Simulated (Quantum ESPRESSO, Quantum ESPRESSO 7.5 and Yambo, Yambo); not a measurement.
## A GW chain in Yambo: CdTe (F-43m)

Aim: the G0W0 gap of CdTe (F-43m) on PBE with spin-orbit coupling, step by step.

Calculated with Quantum ESPRESSO 7.5 and Yambo 5.3.0; PBE and many-body steps on it, plane waves.

**What was measured.**

- Gap 1.32 ± 0.02 eV: direct optical gap from Tauc analysis, 2.5 h deposition; UV-vis diffuse reflectance; film (electrodeposited 2.5 h on FTO, nearly stoichiometric) (“Electrodeposition of CdTe Thin Films for Solar Energy Water Splitting”, 2020, pmc:7177234).

- Gap 1.592 eV: near-band-edge L1 bound-exciton energy extrapolated to 0 K (Varshni), slightly below the true gap; temperature-dependent photoluminescence; 0 K; bulk crystal (vertical Bridgman single crystal) (“Photoluminescence characteristics of Cd1-xMnxTe single crystals grown by the vertical Bridgman method”, 2012, pmc:3275455).

- Gap 1.48 ± 0.02 eV: direct optical gap from Tauc analysis, 1.5 h deposition; UV-vis diffuse reflectance; film (electrodeposited 1.5 h on FTO, Te-rich) (“Electrodeposition of CdTe Thin Films for Solar Energy Water Splitting”, 2020, pmc:7177234).

This is a report of a sequence of runs, with most program output left out.

### Step 1. Set-up

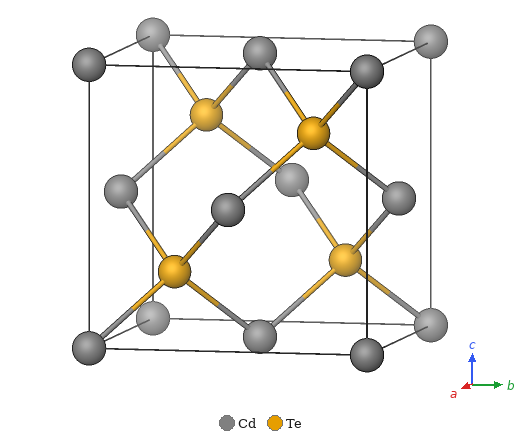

The cell as given, slightly off an axis (cadmium grey, tellurium orange). This picture shows the conventional cell, with its axes. Bonds to atoms that aren't drawn are left out. Some periodic images of atoms are drawn too.

Coordinates:

```cif
data_structure
_symmetry_space_group_name_H-M 'F-43m'
_symmetry_Int_Tables_number 216
_cell_length_a 6.4800
_cell_length_b 6.4800
_cell_length_c 6.4800
_cell_angle_alpha 90.000
_cell_angle_beta 90.000
_cell_angle_gamma 90.000
_cell_volume 272.10
loop_
_atom_site_label
_atom_site_type_symbol
_atom_site_symmetry_multiplicity
_atom_site_Wyckoff_symbol
_atom_site_fract_x
_atom_site_fract_y
_atom_site_fract_z
_atom_site_occupancy
Cd1 Cd 4 a 0.00000 0.00000 0.00000 1
Te1 Te 4 d 0.25000 0.25000 0.75000 1
```

The cell and positions come from the Crystallography Open Database and are kept as given unless a step says otherwise.

### Step 2. Ground state

This step: Quantum ESPRESSO 7.5; DFT, PBE with spin-orbit coupling, plane waves, norm-conserving pseudopotentials.

The ground-state density comes first.

File pw.in:

```
&control
  calculation = 'scf'
  prefix = 'x'
  outdir = 'o'
  pseudo_dir = 'pseudo'
/
&system
  ibrav = 0
  nat = 2
  ntyp = 2
  ecutwfc = 94.0
  nbnd = 54
  force_symmorphic = .true.
  noncolin = .true.
  lspinorb = .true.
/
&electrons
  conv_thr = 1e-10
  electron_maxstep = 80
  mixing_beta = 0.5
/
ATOMIC_SPECIES
  Cd 112.41 Cd.upf
  Te 127.6 Te.upf
CELL_PARAMETERS angstrom
  0.0000000000 3.2400000000 3.2400000000
  3.2400000000 0.0000000000 3.2400000000
  3.2400000000 3.2400000000 0.0000000000
ATOMIC_POSITIONS crystal
  Cd 0.0000000000 0.0000000000 0.0000000000
  Te 0.2500000000 0.2500000000 0.2500000000
K_POINTS automatic
  6 6 6 0 0 0
```

The run is started by

```sh
> OMP_NUM_THREADS=1 mpirun -n 4 pw.x -nk 4 -in pw.in > pw.out
```

The job ended after 65 s (4 MPI ranks of Arm Neoverse V2, shared host; peak memory 0.88 GiB; 4.3 min of CPU time).

This step gave:

```yaml
total_energy: -12420.6820 eV
gap: 0.5039 eV
k_of_the_valence_top: 0, 0, 0
k_of_the_conduction_bottom: 0, 0, 0
least_direct_gap: 0.5039 eV
```

The gap is direct, at Γ.

### Step 3. Bands along the symmetry lines

The cheap functional maps the bands first; the places of the edges decide which points the dearer methods must see.

File pw.in:

```
&control
  calculation = 'bands'
  prefix = 'x'
  outdir = 'o'
  pseudo_dir = 'pseudo'
/
&system
  ibrav = 0
  nat = 2
  ntyp = 2
  ecutwfc = 94.0
  nbnd = 56
  force_symmorphic = .true.
  noncolin = .true.
  lspinorb = .true.
/
&electrons
  conv_thr = 1e-9
  electron_maxstep = 80
  diago_full_acc = .true.
  diago_thr_init = 5e-6
/
ATOMIC_SPECIES
  Cd 112.41 Cd.upf
  Te 127.6 Te.upf
CELL_PARAMETERS angstrom
  0.0000000000 3.2400000000 3.2400000000
  3.2400000000 0.0000000000 3.2400000000
  3.2400000000 3.2400000000 0.0000000000
ATOMIC_POSITIONS crystal
  Cd 0.0000000000 0.0000000000 0.0000000000
  Te 0.2500000000 0.2500000000 0.2500000000
K_POINTS crystal
  50
  0.00000000 0.00000000 0.00000000 1
  -0.06250000 -0.06250000 0.00000000 1
  -0.12500000 -0.12500000 0.00000000 1
  -0.18750000 -0.18750000 0.00000000 1
  -0.25000000 -0.25000000 0.00000000 1
  -0.31250000 -0.31250000 0.00000000 1
  -0.37500000 -0.37500000 0.00000000 1
  -0.43750000 -0.43750000 0.00000000 1
  -0.50000000 -0.50000000 0.00000000 1
  -0.48437500 -0.48437500 0.03125000 1
  -0.46875000 -0.46875000 0.06250000 1
  -0.45312500 -0.45312500 0.09375000 1
  -0.43750000 -0.43750000 0.12500000 1
  -0.42187500 -0.42187500 0.15625000 1
  -0.40625000 -0.40625000 0.18750000 1
  -0.39062500 -0.39062500 0.21875000 1
  -0.37500000 -0.37500000 0.25000000 1
  -0.37500000 0.00000000 0.37500000 1
  -0.32812500 0.00000000 0.32812500 1
  -0.28125000 0.00000000 0.28125000 1
  -0.23437500 0.00000000 0.23437500 1
  -0.18750000 0.00000000 0.18750000 1
  -0.14062500 0.00000000 0.14062500 1
  -0.09375000 0.00000000 0.09375000 1
  -0.04687500 0.00000000 0.04687500 1
  0.00000000 0.00000000 0.00000000 1
  0.00000000 0.00000000 0.06250000 1
  0.00000000 0.00000000 0.12500000 1
  0.00000000 0.00000000 0.18750000 1
  0.00000000 0.00000000 0.25000000 1
  0.00000000 0.00000000 0.31250000 1
  0.00000000 0.00000000 0.37500000 1
  0.00000000 0.00000000 0.43750000 1
  0.00000000 0.00000000 0.50000000 1
  -0.06250000 -0.03125000 0.46875000 1
  -0.12500000 -0.06250000 0.43750000 1
  -0.18750000 -0.09375000 0.40625000 1
  -0.25000000 -0.12500000 0.37500000 1
  -0.31250000 -0.15625000 0.34375000 1
  -0.37500000 -0.18750000 0.31250000 1
  -0.43750000 -0.21875000 0.28125000 1
  -0.50000000 -0.25000000 0.25000000 1
  -0.50000000 -0.28125000 0.21875000 1
  -0.50000000 -0.31250000 0.18750000 1
  -0.50000000 -0.34375000 0.15625000 1
  -0.50000000 -0.37500000 0.12500000 1
  -0.50000000 -0.40625000 0.09375000 1
  -0.50000000 -0.43750000 0.06250000 1
  -0.50000000 -0.46875000 0.03125000 1
  -0.50000000 -0.50000000 0.00000000 1
```

Run time: 54 s. Hardware: 4 MPI ranks; peak memory 0.58 GiB; 3.6 min of CPU time.

Numbers from this step:

```yaml
gap: 0.5040 eV
k_of_the_valence_top: 0, 0, 0
k_of_the_conduction_bottom: 0, 0, 0
least_direct_gap: 0.5040 eV
```

The gap is 0.504 eV, as in the run before at this level.

The electronic bands at the labelled points (eV, zero at the top of the highest filled band):

| point | band 41 | band 42 | band 43 | band 44 | band 45 | band 46 | band 47 | band 48 |
| --- | --- | --- | --- | --- | --- | --- | --- | --- |
| Γ | 0.00 | 0.00 | 0.00 | 0.00 | 0.50 | 0.50 | 4.11 | 4.11 |
| X | -2.32 | -2.32 | -1.98 | -1.98 | 2.34 | 2.34 | 2.41 | 2.41 |
| U | -3.01 | -2.72 | -1.82 | -1.79 | 2.61 | 2.65 | 4.15 | 4.34 |
| jump to K | -3.01 | -2.72 | -1.82 | -1.79 | 2.61 | 2.65 | 4.15 | 4.34 |
| Γ | 0.00 | 0.00 | 0.00 | 0.00 | 0.50 | 0.50 | 4.11 | 4.11 |
| L | -1.33 | -1.33 | -0.80 | -0.80 | 1.55 | 1.55 | 4.85 | 4.85 |
| W | -2.90 | -2.44 | -2.43 | -2.41 | 3.76 | 4.16 | 4.40 | 4.46 |
| X | -2.32 | -2.32 | -1.98 | -1.98 | 2.34 | 2.34 | 2.41 | 2.41 |

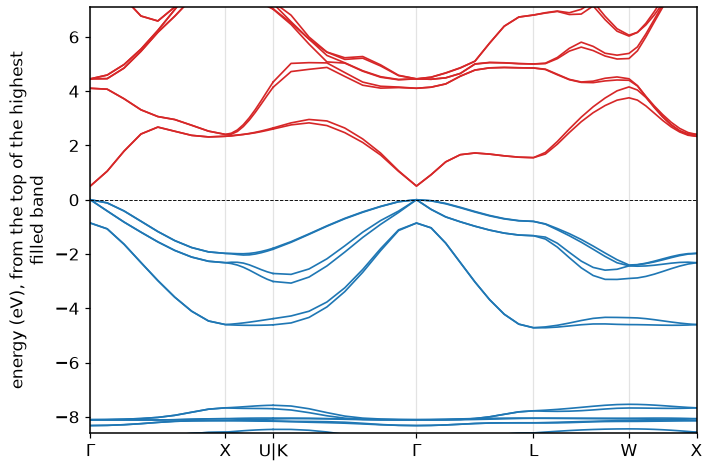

Electronic bands along the path; lines of filled and empty bands in two colours.

### Step 4. Empty states on the mesh, 4×4×4 mesh, 274 bands

The sums over transitions need many empty states on a uniform mesh; this step solves for them.

File pw.in:

```
&control
  calculation = 'nscf'
  prefix = 'x'
  outdir = 'o'
  pseudo_dir = 'pseudo'
/
&system
  ibrav = 0
  nat = 2
  ntyp = 2
  ecutwfc = 94.0
  nbnd = 274
  force_symmorphic = .true.
  noncolin = .true.
  lspinorb = .true.
/
&electrons
  conv_thr = 1e-9
  electron_maxstep = 80
  diago_full_acc = .true.
  diago_thr_init = 5e-6
/
ATOMIC_SPECIES
  Cd 112.41 Cd.upf
  Te 127.6 Te.upf
CELL_PARAMETERS angstrom
  0.0000000000 3.2400000000 3.2400000000
  3.2400000000 0.0000000000 3.2400000000
  3.2400000000 3.2400000000 0.0000000000
ATOMIC_POSITIONS crystal
  Cd 0.0000000000 0.0000000000 0.0000000000
  Te 0.2500000000 0.2500000000 0.2500000000
K_POINTS automatic
  4 4 4 0 0 0
```

It took 1.9 min on 4 MPI ranks; peak memory 1.6 GiB; 7.6 min of CPU time.

Numbers from this step:

- gap: 0.5040 eV
- k of the valence top: 0, 0, 0
- k of the conduction bottom: 0, 0, 0
- least direct gap: 0.5040 eV
- k points computed: 8
- lowest point of the top converged band, above the valence top: 72.1428 eV

On this mesh the gap is 0.504 eV.

### Step 5. Conversion and set-up

This step: Yambo 5.3.0; conversion and set-up on PBE with spin-orbit coupling, plane waves, norm-conserving pseudopotentials.

The states are converted to the many-body program's format and the q mesh is built.

The run is started by

```sh
> (cd o/x.save; p2y > p2y.log; mv SAVE ../..); yambo > setup.log
```

### Step 6. Screening and self-energy, 4×4×4 mesh, 274 bands, screening to 156.5 eV

G0W0 replaces the xc potential by the self-energy, built once from these orbitals. Only a window of levels is corrected, while the sums run over the empty bands that the input names.

This step: G0W0 on PBE with spin-orbit coupling, plane waves, norm-conserving pseudopotentials.

File gw4.in:

```
HF_and_locXC
gw0
dyson
ppa
em1d
rim_cut
RandQpts= 1000000
RandGvec= 1 RL
EXXRLvcs= 94 Ry
VXCRLvcs= 376 Ry
Chimod= "HARTREE"
% BndsRnXp
 1 | 274 |
%
NGsBlkXp= 11.5 Ry
% LongDrXp
 1 | 1 | 1 |
%
% GbndRnge
 1 | 274 |
%
DysSolver= "n"
ExtendOut
PPAPntXp= 27.21138 eV
% QPkrange
 1 | 1 | 41 | 48 |
%
```

The run is started by

```sh
> OMP_NUM_THREADS=2 mpirun -n 2 yambo -F gw4.in -J gw4 -C gw4 > gw4.log
```

This step gave:

```yaml
g0w0_gap_on_the_points_computed: 1.223 eV
starting_gap_on_the_mesh: 0.5040 eV
k_of_the_valence_top: 0, 0, 0
k_of_the_conduction_bottom: 0, 0, 0
least_direct_g0w0_gap_on_the_computed_points: 1.223 eV
z_at_the_valence_top: 0.7989
z_at_the_conduction_bottom: 0.8092
```

The gap on the mesh goes from 0.50 eV to 1.22 eV, a correction of +0.72 eV.

Limits: finite bands, cutoff and mesh; coarse k mesh. v1 is the top filled band, c1 the lowest empty one. Levels before and after the correction, in eV, zero at the valence-band top of each column:

|  | conduction bottom | valence top |
| --- | --- | --- |
| Kohn-Sham | 0.50 | 0.00 |
| G0W0 | 1.22 | 0.00 |

|  | level | energy (eV) |
| --- | --- | --- |
| Kohn-Sham | Γ v4-v1 | 0.000 |
| Kohn-Sham | Γ c1-c2 | 0.504 |
| Kohn-Sham | Γ c3-c4 | 4.106 |
| G0W0 | Γ v4-v1 | 0.000 |
| G0W0 | Γ c1-c2 | 1.223 |
| G0W0 | Γ c3-c4 | 4.741 |

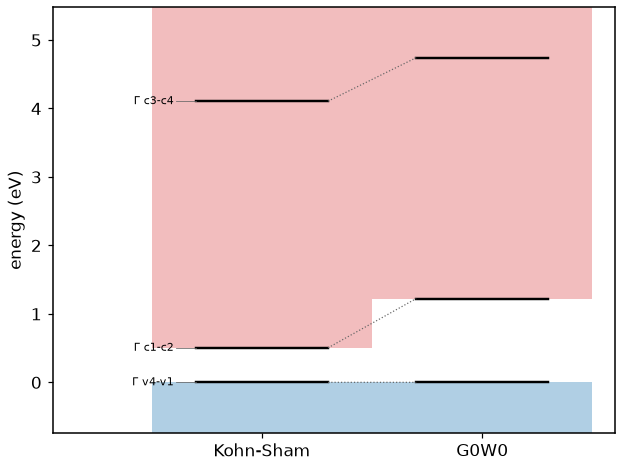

Levels before and after the correction. Shaded: valence and conduction bands.

### Step 7. Where the time went

Times are wall times on the hardware named with each run, good to a factor of about two.

| step | time | memory (GiB) |
| --- | --- | --- |
| ground state | 65 s | 0.88 |
| bands along the symmetry lines | 54 s | 0.58 |
| empty states on the mesh | 1.9 min | 1.6 |

### Step 8. What came out

```yaml
pbe_gap: 0.50 eV, direct
g0w0_gap_on_the_mesh: 1.22 eV
gw_settings: 4×4×4 mesh, 274 bands, screening to 156.5 eV, Godby-Needs plasmon pole
known_limits: not at the basis limit; coarse k mesh
```

G0W0 moves the gap on the mesh from 0.50 eV to 1.22 eV (+0.72 eV), with Z of 0.80 and 0.81 at the edges. Only 1 of the mesh's irreducible points was corrected, so a valley elsewhere could overtake. The dearest step here is «screening and self-energy». Against experiment, by G0W0@PBE: the direct gap of 1.22 eV lies −0.10 eV from the measured 1.32 ± 0.02 eV (direct, 2020); the direct gap of 1.22 eV lies −0.37 eV from the measured 1.592 eV (exciton, 0 K, 2012); the direct gap of 1.22 eV lies −0.26 eV from the measured 1.48 ± 0.02 eV (direct, 2020). An exciton line or allowed optical edge lies below the quasiparticle gap by the binding energy; a forbidden edge can push the onset above it. The calculation has static nuclei and no excitons; a measured gap holds zero-point and thermal motion, which mostly lowers it. Bands and cutoff are finite, so the gap is not at the basis limit. The miss can reach some tenths of an eV and take either sign; the mesh is an error of its own. In the G0W0 run levels were corrected at 1 k point alone, so a gap called «on the mesh» is the least over those, and an edge elsewhere would be missed. The 4×4×4 mesh is coarse for this cell, which bears on the long-range parts of exchange and screening.

[Paths, hosts, dates, memory and timing lines, banners, echoed tables and standing remarks are left out of the program output.]

[Logs are printed without paths, hosts, clocks, repeated set-up lines and the standing remarks that a program may print on its own settings, such as how far it seeks lower states.]

[Runs of the session that timed out or met a known fault of the program may be left out.]

[Hosts, paths, dates, database ids (printed as entryN), source tags and the programs' standing remarks are cut or masked in the printed files.]
